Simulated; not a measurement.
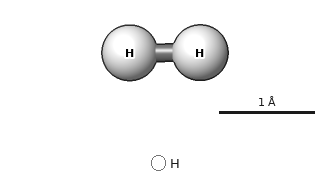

Figure 1. The starting structure (ball-and-stick view, seen on its broad side).

# Geometry relaxation, with input and output: H2

H2, computed with RKS PBE0-D4/def2-TZVP.

Log:
```
Functional definition: PBE0
  name "PBE0"
  cite "Adamo & Barone, J. Chem. Phys. 110, 6158 (1999) doi:10.1063/1.478522"
  cite "Perdew, Burke & Ernzerhof, Phys. Rev. Lett. 77, 3865 (1996) doi:10.1103/PhysRevLett.77.3865"
  parent pbe
  parameter a = 0.25
  parameter kappa = 0.804
  parameter beta = 0.06672455060314922
  exchange = (1 - a)*pbe_x(kappa = kappa, mu = beta*pi^2/3) + a*exact_x
  correlation = pbe_c(beta = beta)
88 factors; their error is unknown
mean field evaluation 1: about -31.7044 eV, gradient 5.1e0 eV
mean field evaluation 2: about -31.7888 eV, gradient 7.4e-1 eV
mean field evaluation 4: about -31.7886 eV, gradient 6.0e-2 eV
mean field evaluation 8: about -31.7886 eV, gradient 1.7e-5 eV
mean field -31.78864839 eV, -1.1682112811 hartree, gradient 1.7e-5 eV, S^2 0.000000; 0 other end points of the search recorded, 0 dependent functions left out
the calculation of the forces begins
reference -31.78866425 eV, -1.1682118642 hartree; 1, 1 occupied and 11, 11 virtual orbitals, 88 factors
relax step   1: F+E_penalty+E_count = -31.79025509 eV  Δ(F+E_penalty+E_count) = +0.000e0 eV  max|allowed force component| = 1.220e-2 eV/Å  Δτ_max = 0.0000 Å  (15 SCF iters, accepted)
these checks for a lower state are left out or cut short: starts, cluster_reference, orbital_swaps, neighbouring_geometries, increment
88 factors; their error is unknown
mean field -31.78865275 eV, -1.1682114415 hartree, gradient 2.0e-5 eV, S^2 0.000000; 0 other end points of the search recorded, 0 dependent functions left out
the calculation of the forces begins
reference -31.78866861 eV, -1.1682120245 hartree; 1, 1 occupied and 11, 11 virtual orbitals, 88 factors
relax step   2: F+E_penalty+E_count = -31.79025930 eV  Δ(F+E_penalty+E_count) = -4.207e-6 eV  max|allowed force component| = 3.133e-4 eV/Å  Δτ_max = 0.0002 Å  (11 SCF iters, accepted)
88 factors; their error is unknown
mean field evaluation 16: about -31.7887 eV, gradient 2.0e-5 eV
mean field -31.78865275 eV, -1.1682114415 hartree, gradient 2.0e-5 eV, S^2 0.000000; 1 other end points of the search recorded, 0 dependent functions left out
the calculation of the forces begins
reference -31.78866861 eV, -1.1682120245 hartree; 1, 1 occupied and 11, 11 virtual orbitals, 88 factors
Total energy: -31.79027516 eV, -1.1682710638 hartree
Atom 0 at    -0.032175    -2.510591     0.782343 Å, force    -0.000304    -0.000099    -0.000313 eV/Å
Atom 1 at    -0.538519    -2.676057     0.259902 Å, force     0.000304     0.000099     0.000313 eV/Å
Dipole moment:     0.000000     0.000000     0.000000 e Å
```

Trajectory as extended XYZ (Å, eV, eV/Å), 2 frames, from step=1 to step=2:
```
2
Properties=species:S:1:pos:R:3:forces:R:3 step=1 energy=-31.79025
H    -0.0320   -2.5105    0.7825   -0.0118  -0.0039  -0.0122
H    -0.5387   -2.6761    0.2597    0.0118   0.0039   0.0122
2
Properties=species:S:1:pos:R:3:forces:R:3 step=2 energy=-31.79026
H    -0.0322   -2.5106    0.7823   -0.0003  -0.0001  -0.0003
H    -0.5385   -2.6761    0.2599    0.0003   0.0001   0.0003
```

The run was set up as follows.

Input file:
```yaml
crystal:
  periodic: [false, false, false]
  atoms:
    - {symbol: H, position_ang: [-0.032015, -2.510539, 0.782508]}
    - {symbol: H, position_ang: [-0.538679, -2.676109, 0.259737]}
basis:
  gaussian: {orbitals: def2-TZVP}
hamiltonian: {xc: pbe0, dispersion: d4}
relax: {f_tol: 0.005, max_steps: 200}
```

Launched with:
```bash
dft run in.yaml --threads 8 --pin off --events-out ev --progress --plain --max-ram 19148MiB
```

Summary:

- outcome: converged
- total energy: −31.7903 eV
- mean-field energy: −31.7887 eV
- dispersion energy: −0.0016 eV
- SCF solution under orbital rotations: stable
- largest force (length of the vector) at the end: under 0.001 eV/Å
- dipole moment: 0.00 D
- hardware: 8 threads of Arm Neoverse V1, 23 GiB of memory available, shared host
- peak memory: 0.59 GiB

Cost: the PBE0-D4/def2-TZVP relaxation behind this (2 atoms in its input) took 0.15 s of wall time on 8 threads of Arm Neoverse V1. The machine was shared with other jobs. The program was a development build.
